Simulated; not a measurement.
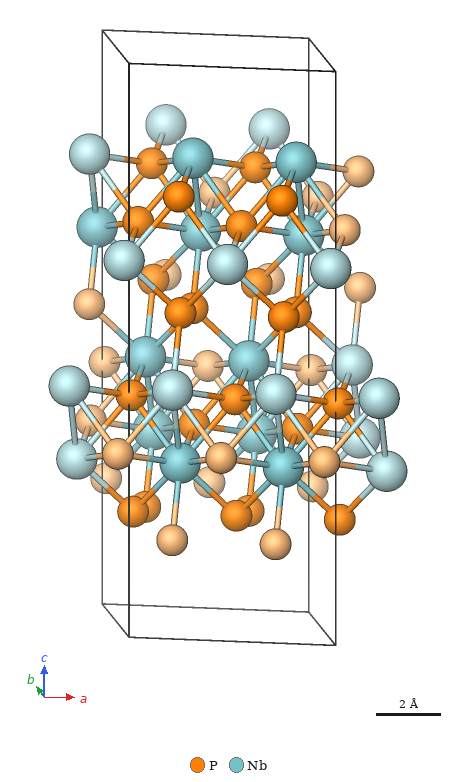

**Figure 1.** The starting structure (ball-and-stick view of the 2 × 1 repeat of the cell, with the vacuum cut short, seen slightly off an axis; neighbours outside the cell are drawn fainter). An atom can appear more than once, as a periodic image.

Geometry relaxation of NbP2 (part 1 of 3)

NbP2 (slab, 12 atoms in the cell), computed with DFT PBE, scalar-relativistic, plane waves, PAW, no spin polarisation.

The structure derives from a Materials Project entry. It belongs to a series of runs on one base structure; here: (0 0 1) slab, atoms relaxed.

The input
```yaml
crystal:
  lattice:
    - [3.2833598918, 0.0, 0.0]
    - [-1.6416799459, 4.4454231488, 0.0]
    - [0.0, 0.0, 26.4288451537]
  atoms:
    - { symbol: P, position: [0.3293014267, 0.6586028535, 0.2837808446] }
    - { symbol: P, position: [0.082896955, 0.16579391, 0.2967931413] }
    - { symbol: Nb, position: [0.4891991228, 0.9783982457, 0.3653439986] }
    - { symbol: P, position: [0.7740122713, 0.5480245426, 0.390433767] }
    - { symbol: P, position: [0.0503844922, 0.1007689844, 0.4406348029] }
    - { symbol: Nb, position: [0.3351976407, 0.6703952813, 0.4657245713] }
    - { symbol: P, position: [0.7414998085, 0.482999617, 0.5342754287] }
    - { symbol: P, position: [0.4950953368, 0.9901906736, 0.5472877253] }
    - { symbol: Nb, position: [0.9013975046, 0.8027950092, 0.6158385826] }
    - { symbol: P, position: [0.1862106531, 0.3724213061, 0.640928351] }
    - { symbol: P, position: [0.462582874, 0.925165748, 0.691129387] }
    - { symbol: Nb, position: [0.7473960224, 0.4947920449, 0.7162191554] }
basis:
  ecutwfc: 420
kpoints:
  mp_grid: { grid: [11, 8, 1] }
hamiltonian:
  xc: pbe
scf:
  occupations: { method: gaussian, width: 0.1 }
output:
  forces: true
  eigenvalues: true
  write_density: true
  write_potential: true
  elf: true
  volumetric_format: npy
relax:
  adjacent_minimum: "off"
  f_tol: 0.02
  max_steps: 60
efield:
  axis: 3
  dipole_correction: true
  ramp_width: 0.04
```

Command:
```bash
dft run input.yaml --threads 1 --pin off --max-ram 2560MiB --backend cpu --events-out ev --progress --plain --runs-dir out
```

The program's output
```
Warning: crystal.symmetry: narrowed to the stabiliser of the k-point mesh — unitary ops 2 → 1; excluded 1 operation that carries a point of the 11×8×1 mesh (shift [0, 0, 0]) off the mesh (the run samples exactly the mesh kpoints.mp_grid names, as under crystal.symmetry.detect: false, and its converged state has the mesh's symmetry, not the crystal's; ε∞, the Born charges and the force constants of a linear response (`dielectric:` by the response, `phonons.method: dfpt`) are averaged over those of the crystal's operations that the state keeps within a tolerance, where `mesh_tensors`, `unaveraged_element` or `gamma_mean_max_change_ev_ang2` stands beside them; a row that `dielectric.field_direction` solves alone is averaged likewise, with nothing beside; a Γ-centred mesh of equal divisions is mapped onto itself by every operation and keeps the whole group, as does a half-shifted one under kpoints.further_shifts: images)
Engine: dft, x86_64-unknown-linux-gnu
Pseudopotentials: kind: paw
Pseudopotential: P, paw, valence charge 5, recommended cutoff 420 eV (normal), P.paw
Pseudopotential: Nb, paw, valence charge 13, recommended cutoff 420 eV (normal), Nb.paw
Functional definition: PBE
  parameter kappa = 0.804
  parameter beta = 0.06672455060314922
  exchange = pbe_x(kappa = kappa, mu = beta*pi^2/3)
  correlation = pbe_c(beta = beta)
Crystal: 12 atoms, lattice volume = 385.753 Å³
Basis set: ecut = 420 eV, 7531 PW (Γ), exchange–correlation on 48×64×360 points (8 copies of the dense FFT grid, shifted against one another)
Bands: 58, of which v1, the nominal top of the filled ones, is band 46 counted from 1 (45 counted from 0)
Symmetry: 1 space group operations
k-points: 45 of 88 (time reversal used)
Non-local potential: P, projectors of the file, l = 0: 2, l = 1: 2, l = 2: 2
Non-local potential: Nb, projectors of the file, l = 0: 3, l = 1: 2, l = 2: 2, l = 3: 1
PAW form: soft (Blöchl's): semilocal exchange-correlation on the pseudo side does not see the compensation charge
PAW one-centre angular grid: P, 110 points (default); XC on 64 Gauss nodes
PAW one-centre angular grid: Nb, 590 points (default); XC on 64 Gauss nodes
Initial density: superposition of atomic densities (neutral atoms: chi_scale 0, normalization atom), corrected by the library's trained network
Initial wavefunctions: pseudopotential atomic-orbital guess
Functional: x = pbe(κ = 0.804, μ = 0.2195149727645171), c = pbe(β = 0.06672455060314922)
SCF iter   1: F=—  HF=-24258.863666 eV  |F-HF|=—  |Δ(HF+E_count)|=         —  Δρ=6.05e-3  dr2=2.46e0  ethr=1.77e-3  p=0.143 e·Å  D=6.69e-2 V/Å  ΔV_dip=-1.77 eV  dr2_dipole=1.80e0  V_vac-E_F(+/−)=3.70/5.47 eV  ⟨swp⟩=8.9  Hψ=14121  notcnv=0
efield: sawtooth ramp at fractional position 0.9800 (placed from the atoms, in the widest stretch of the axis that holds none; the zero of the levels goes with the place), width 0.0400; the density the first Hamiltonian is built on has a dipole p = 0.143 e·Å; the dipole correction subtracts the counter field D = 6.69e-2 V/Å, which shifts the + side's vacuum level by -1.77 eV against the − side's; the planar-averaged density in the ramp window peaks in size at 2.8e-5 e/Å³
preconditioner: auto → LDOS  [metal: Δε(μ)=0.019 eV  Ē_g=6.597 eV  σ=0.100 eV  W_gap=0.10  n_scr=64 (ndim 8)  ℏωp=14.6 eV  f_vac=0.434  D(μ)=6.40/eV (n_scr^D=32)  β→1.0]
SCF iter   2: F=—  HF=-24258.814453 eV  |F-HF|=—  |Δ(HF+E_count)|=   4.92e-2  Δρ=2.52e-3  dr2=2.04e-1  ethr=1.77e-3  p=0.213 e·Å  D=9.97e-2 V/Å  ΔV_dip=-2.64 eV  dr2_dipole=1.29e-1  V_vac-E_F(+/−)=3.17/5.81 eV  ⟨swp⟩=2.0  Hψ=3272  notcnv=0  defer=60
SCF iter   3: F=—  HF=-24258.811565 eV  |F-HF|=—  |Δ(HF+E_count)|=   2.89e-3  Δρ=5.99e-4  dr2=6.88e-3  ethr=2.22e-4  p=0.203 e·Å  D=9.54e-2 V/Å  ΔV_dip=-2.52 eV  dr2_dipole=6.41e-4  V_vac-E_F(+/−)=3.25/5.77 eV  ⟨swp⟩=2.2  Hψ=2891  notcnv=0  defer=207
SCF iter   4: F=—  HF=-24258.811201 eV  |F-HF|=—  |Δ(HF+E_count)|=   3.65e-4  Δρ=2.51e-4  dr2=1.29e-3  ethr=7.48e-6  p=0.212 e·Å  D=9.93e-2 V/Å  ΔV_dip=-2.62 eV  dr2_dipole=7.66e-5  V_vac-E_F(+/−)=3.16/5.79 eV  ⟨swp⟩=2.3  Hψ=3978  notcnv=0  defer=74
SCF iter   5: F=—  HF=-24258.811270 eV  |F-HF|=—  |Δ(HF+E_count)|=   6.94e-5  Δρ=1.91e-4  dr2=6.99e-4  ethr=1.40e-6  p=0.216 e·Å  D=1.01e-1 V/Å  ΔV_dip=-2.67 eV  dr2_dipole=5.66e-5  V_vac-E_F(+/−)=3.11/5.78 eV  ⟨swp⟩=2.0  Hψ=3625  notcnv=0  defer=74
SCF iter   6: F=—  HF=-24258.811204 eV  |F-HF|=—  |Δ(HF+E_count)|=   6.63e-5  Δρ=6.96e-5  dr2=7.54e-5  ethr=7.60e-7  p=0.217 e·Å  D=1.02e-1 V/Å  ΔV_dip=-2.69 eV  dr2_dipole=3.08e-6  V_vac-E_F(+/−)=3.09/5.79 eV  ⟨swp⟩=2.1  Hψ=3526  notcnv=0  defer=74
SCF iter   7: F=-24258.811195 eV  HF=-24258.811199 eV  |F-HF|=3.65e-6  |Δ(HF+E_count)|=   4.65e-6  Δρ=2.31e-5  dr2=7.35e-6  ethr=1.09e-8  p=0.218 e·Å  D=1.02e-1 V/Å  ΔV_dip=-2.70 eV  dr2_dipole=4.10e-7  V_vac-E_F(+/−)=3.08/5.79 eV  ⟨swp⟩=25.2  Hψ=31171  notcnv=0
SCF 1 converged in 7 iterations: F = -24258.811195 eV  dr2 = 7.35e-6
  greatest PAW one-centre occupation: 0.998 electrons in one spin orbital (limit 2), on the Nb atom at site 2 (counted from 0), in its partial waves of l = 0
relax step   1: F+E_penalty+E_count = -24258.81119535 eV  Δ(F+E_penalty+E_count) = +0.000e0 eV  max|allowed force component| = 1.444e0 eV/Å  Δτ_max = 0.0000 Å  (7 SCF iters, dr2 threshold 1.00e-5 eV, accepted)
Initial density: handed on by an earlier stage of this run
Initial wavefunctions: those handed on with the density
iter 1 solved again at ethr=2.19e-3 eV; its pass at ethr=3.10e-3 eV (dr2=2.01e0 eV) is discarded
SCF iter   1: F=—  HF=-24259.092456 eV  |F-HF|=—  |Δ(HF+E_count)|=         —  Δρ=9.40e-3  dr2=2.02e0  ethr=2.19e-3  p=0.218 e·Å  D=1.02e-1 V/Å  ΔV_dip=-2.70 eV  dr2_dipole=1.05e0  V_vac-E_F(+/−)=3.08/5.79 eV  ⟨swp⟩=1.1  Hψ=9355  notcnv=0  defer=195
efield: sawtooth ramp at fractional position 0.9800 (handed on by an earlier solve), width 0.0400; the density the first Hamiltonian is built on has a dipole p = 0.218 e·Å; the dipole correction subtracts the counter field D = 1.02e-1 V/Å, which shifts the + side's vacuum level by -2.70 eV against the − side's; the planar-averaged density in the ramp window peaks in size at 1.8e-6 e/Å³
preconditioner: auto → LDOS  [metal: Δε(μ)=0.004 eV  Ē_g=6.644 eV  σ=0.100 eV  W_gap=0.02  n_scr=64 (ndim 8)  ℏωp=14.6 eV  f_vac=0.441  D(μ)=6.15/eV (n_scr^D=28)  β→1.0]
SCF iter   2: F=—  HF=-24259.034954 eV  |F-HF|=—  |Δ(HF+E_count)|=   5.75e-2  Δρ=3.30e-3  dr2=1.01e-1  ethr=2.19e-3  p=0.227 e·Å  D=1.06e-1 V/Å  ΔV_dip=-2.81 eV  dr2_dipole=5.75e-3  V_vac-E_F(+/−)=2.95/5.76 eV  ⟨swp⟩=2.2  Hψ=3061  notcnv=0  defer=195
SCF iter   3: F=—  HF=-24259.021829 eV  |F-HF|=—  |Δ(HF+E_count)|=   1.31e-2  Δρ=1.48e-3  dr2=2.43e-2  ethr=1.10e-4  p=0.220 e·Å  D=1.03e-1 V/Å  ΔV_dip=-2.73 eV  dr2_dipole=2.77e-5  V_vac-E_F(+/−)=3.04/5.78 eV  ⟨swp⟩=3.3  Hψ=5769  notcnv=0  defer=214
SCF iter   4: F=—  HF=-24259.016971 eV  |F-HF|=—  |Δ(HF+E_count)|=   4.86e-3  Δρ=3.45e-4  dr2=1.15e-3  ethr=2.65e-5  p=0.222 e·Å  D=1.04e-1 V/Å  ΔV_dip=-2.75 eV  dr2_dipole=4.66e-5  V_vac-E_F(+/−)=3.02/5.77 eV  ⟨swp⟩=2.2  Hψ=4162  notcnv=0  defer=225
SCF iter   5: F=—  HF=-24259.017107 eV  |F-HF|=—  |Δ(HF+E_count)|=   1.37e-4  Δρ=1.69e-4  dr2=2.95e-4  ethr=1.25e-6  p=0.222 e·Å  D=1.04e-1 V/Å  ΔV_dip=-2.75 eV  dr2_dipole=2.02e-5  V_vac-E_F(+/−)=3.02/5.77 eV  ⟨swp⟩=2.8  Hψ=4864  notcnv=0  defer=223
SCF iter   6: F=-24259.017038 eV  HF=-24259.017092 eV  |F-HF|=5.47e-5  |Δ(HF+E_count)|=   1.48e-5  Δρ=5.45e-5  dr2=4.92e-5  ethr=1.09e-7  p=0.222 e·Å  D=1.04e-1 V/Å  ΔV_dip=-2.75 eV  dr2_dipole=1.90e-5  V_vac-E_F(+/−)=3.01/5.77 eV  ⟨swp⟩=24.9  Hψ=31226  notcnv=0
SCF 2 converged in 6 iterations: F = -24259.017038 eV  dr2 = 4.92e-5
[... from here on the iterations of each SCF are left out, up to the last one ...]
relax step   2: F+E_penalty+E_count = -24259.01703760 eV  Δ(F+E_penalty+E_count) = -2.058e-1 eV  max|allowed force component| = 9.860e-1 eV/Å  Δτ_max = 0.1972 Å  (6 SCF iters, dr2 threshold 1.00e-4 eV, accepted)
efield: sawtooth ramp at fractional position 0.9800 (handed on by an earlier solve), width 0.0400; the density the first Hamiltonian is built on has a dipole p = 0.222 e·Å; the dipole correction subtracts the counter field D = 1.04e-1 V/Å, which shifts the + side's vacuum level by -2.75 eV against the − side's; the planar-averaged density in the ramp window peaks in size at 5.6e-7 e/Å³
preconditioner: auto → LDOS  [metal: Δε(μ)=0.010 eV  Ē_g=6.616 eV  σ=0.100 eV  W_gap=0.06  n_scr=64 (ndim 8)  ℏωp=14.6 eV  f_vac=0.437  D(μ)=5.55/eV (n_scr^D=26)  β→1.0]
SCF 3 converged in 6 iterations: F = -24259.151920 eV  dr2 = 6.62e-6
relax step   3: F+E_penalty+E_count = -24259.15191998 eV  Δ(F+E_penalty+E_count) = -1.349e-1 eV  max|allowed force component| = 4.975e-1 eV/Å  Δτ_max = 0.1927 Å  (6 SCF iters, dr2 threshold 6.08e-5 eV, accepted)
efield: sawtooth ramp at fractional position 0.9800 (handed on by an earlier solve), width 0.0400; the density the first Hamiltonian is built on has a dipole p = 0.198 e·Å; the dipole correction subtracts the counter field D = 9.30e-2 V/Å, which shifts the + side's vacuum level by -2.46 eV against the − side's; the planar-averaged density in the ramp window peaks in size at 5.8e-7 e/Å³
preconditioner: auto → LDOS  [metal: Δε(μ)=0.004 eV  Ē_g=6.644 eV  σ=0.100 eV  W_gap=0.02  n_scr=64 (ndim 8)  ℏωp=14.6 eV  f_vac=0.439  D(μ)=5.78/eV (n_scr^D=26)  β→1.0]
SCF 4 converged in 6 iterations: F = -24259.251103 eV  dr2 = 2.71e-5
relax step   4: F+E_penalty+E_count = -24259.25110285 eV  Δ(F+E_penalty+E_count) = -9.918e-2 eV  max|allowed force component| = 2.974e-1 eV/Å  Δτ_max = 0.2000 Å  (6 SCF iters, dr2 threshold 6.30e-5 eV, accepted)
efield: sawtooth ramp at fractional position 0.9800 (handed on by an earlier solve), width 0.0400; the density the first Hamiltonian is built on has a dipole p = 0.179 e·Å; the dipole correction subtracts the counter field D = 8.38e-2 V/Å, which shifts the + side's vacuum level by -2.21 eV against the − side's; the planar-averaged density in the ramp window peaks in size at 7.7e-7 e/Å³
preconditioner: auto → LDOS  [metal: Δε(μ)=0.007 eV  Ē_g=6.697 eV  σ=0.100 eV  W_gap=0.04  n_scr=64 (ndim 8)  ℏωp=14.6 eV  f_vac=0.441  D(μ)=7.98/eV (n_scr^D=38)  β→1.0]
SCF 5 converged in 8 iterations: F = -24259.427913 eV  dr2 = 1.07e-5
relax step   5: F+E_penalty+E_count = -24259.42791258 eV  Δ(F+E_penalty+E_count) = -1.768e-1 eV  max|allowed force component| = 7.601e-1 eV/Å  Δτ_max = 0.1963 Å  (8 SCF iters, dr2 threshold 2.25e-5 eV, accepted)
efield: sawtooth ramp at fractional position 0.9800 (handed on by an earlier solve), width 0.0400; the density the first Hamiltonian is built on has a dipole p = 0.142 e·Å; the dipole correction subtracts the counter field D = 6.65e-2 V/Å, which shifts the + side's vacuum level by -1.76 eV against the − side's; the planar-averaged density in the ramp window peaks in size at 7.5e-7 e/Å³
eigensolver tolerance schedule calibrated: the retry pair's looser diagonalisation under-reported the residual by θ = 0.11 (0.10/decade); ethr = c·dr2/N_el runs at the constant in force after the calibration composes with the one it found (an armed cap, an earlier calibration), c = 9.8e-2
preconditioner: auto → LDOS  [metal: Δε(μ)=0.002 eV  Ē_g=6.745 eV  σ=0.100 eV  W_gap=0.01  n_scr=64 (ndim 8)  ℏωp=14.6 eV  f_vac=0.441  D(μ)=7.31/eV (n_scr^D=36)  β→1.0]
SCF 6 converged in 6 iterations: F = -24259.657715 eV  dr2 = 6.29e-5
relax step   6: F+E_penalty+E_count = -24259.65771493 eV  Δ(F+E_penalty+E_count) = -2.298e-1 eV  max|allowed force component| = 1.095e0 eV/Å  Δτ_max = 0.1987 Å  (6 SCF iters, dr2 threshold 1.00e-4 eV, accepted)
efield: sawtooth ramp at fractional position 0.9800 (handed on by an earlier solve), width 0.0400; the density the first Hamiltonian is built on has a dipole p = 0.108 e·Å; the dipole correction subtracts the counter field D = 5.08e-2 V/Å, which shifts the + side's vacuum level by -1.34 eV against the − side's; the planar-averaged density in the ramp window peaks in size at 3.6e-7 e/Å³
preconditioner: auto → LDOS  [metal: Δε(μ)=0.012 eV  Ē_g=6.801 eV  σ=0.100 eV  W_gap=0.07  n_scr=64 (ndim 8)  ℏωp=14.6 eV  f_vac=0.443  D(μ)=6.22/eV (n_scr^D=32)  β→1.0]
SCF 7 converged in 6 iterations: F = -24259.861786 eV  dr2 = 9.59e-6
relax step   7: F+E_penalty+E_count = -24259.86178638 eV  Δ(F+E_penalty+E_count) = -2.041e-1 eV  max|allowed force component| = 5.314e-1 eV/Å  Δτ_max = 0.1940 Å  (6 SCF iters, dr2 threshold 1.00e-4 eV, accepted)
efield: sawtooth ramp at fractional position 0.9800 (handed on by an earlier solve), width 0.0400; the density the first Hamiltonian is built on has a dipole p = 0.097 e·Å; the dipole correction subtracts the counter field D = 4.55e-2 V/Å, which shifts the + side's vacuum level by -1.20 eV against the − side's; the planar-averaged density in the ramp window peaks in size at 3.3e-7 e/Å³
preconditioner: auto → LDOS  [metal: Δε(μ)=0.020 eV  Ē_g=6.885 eV  σ=0.100 eV  W_gap=0.11  n_scr=64 (ndim 8)  ℏωp=14.6 eV  f_vac=0.448  D(μ)=5.50/eV (n_scr^D=26)  β→1.0]
SCF 8 converged in 6 iterations: F = -24259.985517 eV  dr2 = 1.95e-5
relax step   8: F+E_penalty+E_count = -24259.98551750 eV  Δ(F+E_penalty+E_count) = -1.237e-1 eV  max|allowed force component| = 5.432e-1 eV/Å  Δτ_max = 0.2000 Å  (6 SCF iters, dr2 threshold 6.65e-5 eV, accepted)
efield: sawtooth ramp at fractional position 0.9800 (handed on by an earlier solve), width 0.0400; the density the first Hamiltonian is built on has a dipole p = 0.096 e·Å; the dipole correction subtracts the counter field D = 4.51e-2 V/Å, which shifts the + side's vacuum level by -1.19 eV against the − side's; the planar-averaged density in the ramp window peaks in size at 2.8e-7 e/Å³
preconditioner: auto → LDOS  [metal: Δε(μ)=0.024 eV  Ē_g=6.933 eV  σ=0.100 eV  W_gap=0.13  n_scr=64 (ndim 8)  ℏωp=14.6 eV  f_vac=0.449  D(μ)=5.32/eV (n_scr^D=22)  β→1.0]
SCF 9 converged in 5 iterations: F = -24260.015899 eV  dr2 = 3.84e-5
```

Timing: the PBE relaxation behind this (12 atoms in its input) took 13 min of wall time on one thread of Intel Xeon 6975P-C (Granite Rapids), with a peak memory of 1 GiB. The host was shared with other jobs. The program was a development build.
